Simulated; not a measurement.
## Single-point calculation of SiN2H5OF

SiN2H5OF, SMILES N[Si](N)(O)F, computed with RKS revPBE-D4/def2-TZVPP.

The geometry comes from this level: PBE0-D4/def2-TZVP.

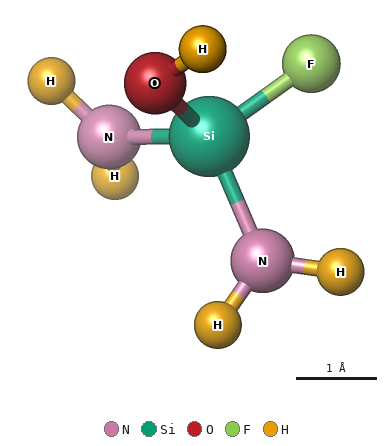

Figure 1. The input geometry (ball-and-stick view, seen at a tilt). Bond lengths as drawn: F–Si 1.60 Å, H–N 1.00 to 1.01 Å, H–O 0.96 Å, N–Si 1.68 to 1.69 Å and O–Si 1.64 Å.

**The input**
```yaml
crystal:
  periodic: [false, false, false]
  atoms:
    - {symbol: N, position_ang: [-0.415753, 1.495419, -0.024829]}
    - {symbol: Si, position_ang: [0.063393, -0.096398, -0.298275]}
    - {symbol: N, position_ang: [-0.488663, -1.065147, 0.977805]}
    - {symbol: O, position_ang: [1.670979, 0.022602, -0.585141]}
    - {symbol: F, position_ang: [-0.553869, -0.827115, -1.586609]}
    - {symbol: H, position_ang: [-1.328326, 1.723125, 0.327296]}
    - {symbol: H, position_ang: [0.046591, 2.271965, -0.464079]}
    - {symbol: H, position_ang: [-0.741180, -2.027080, 0.831054]}
    - {symbol: H, position_ang: [-0.238858, -0.873712, 1.932481]}
    - {symbol: H, position_ang: [2.068785, -0.674859, -1.106904]}
basis:
  gaussian: {orbitals: def2-TZVPP}
hamiltonian: {xc: {name: revPBE}, dispersion: d4}
output: {orbitals: {seedname: orbitals}}
```

**Log**
```
Functional definition: revPBE
  name "revPBE"
  cite "Zhang & Yang, Phys. Rev. Lett. 80, 890 (1998) doi:10.1103/PhysRevLett.80.890"
  cite "Perdew, Burke & Ernzerhof, Phys. Rev. Lett. 77, 3865 (1996) doi:10.1103/PhysRevLett.77.3865"
  parameter kappa = 1.245
  parameter beta = 0.06672455060314922
  exchange = pbe_x(kappa = kappa, mu = beta*pi^2/3)
  correlation = pbe_c(beta = beta)
1200 factors; their error is unknown
mean field evaluation 1: about -15686.2578 eV, gradient 1.1e2 eV
mean field evaluation 2: about -15634.6880 eV, gradient 1.8e2 eV
mean field evaluation 4: about -15707.3241 eV, gradient 1.9e1 eV
mean field evaluation 8: about -15707.8332 eV, gradient 7.8e-2 eV
mean field evaluation 16: about -15707.8138 eV, gradient 4.9e-5 eV
mean field -15707.81383315 eV, -577.2515112295 hartree, gradient 4.9e-5 eV, S^2 0.000000; 0 other end points of the search recorded, 0 dependent functions left out
reference -15707.81388157 eV, -577.2515130092 hartree; 25, 25 occupied and 211, 211 virtual orbitals, 1200 factors
Total energy: -15708.46070197 eV, -577.2752832204 hartree
```

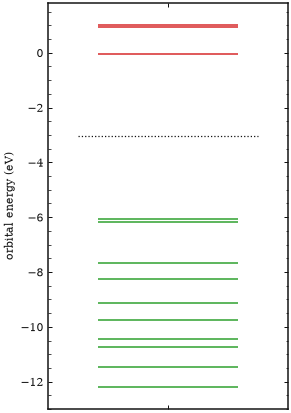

Figure 2. Orbital energies near the frontier; the dotted line parts filled from empty levels, and levels within 0.02 eV of each other stand side by side. Highest filled −6.06 eV, lowest empty −0.03 eV, 6.03 eV apart.

**Results in brief**

| quantity | value |
| --- | --- |
| outcome | converged |
| total energy | −15708.4607 eV |
| mean-field energy | −15707.8139 eV |
| dispersion energy | −0.6468 eV |
| SCF solution under orbital rotations | stable |
| HOMO | −6.06 eV |
| LUMO | −0.03 eV |
| hardware | 4 CPU threads, shared host |
| wall time | 1.4 s (CPU time 4 s) |
| peak memory | 0.3 GiB |
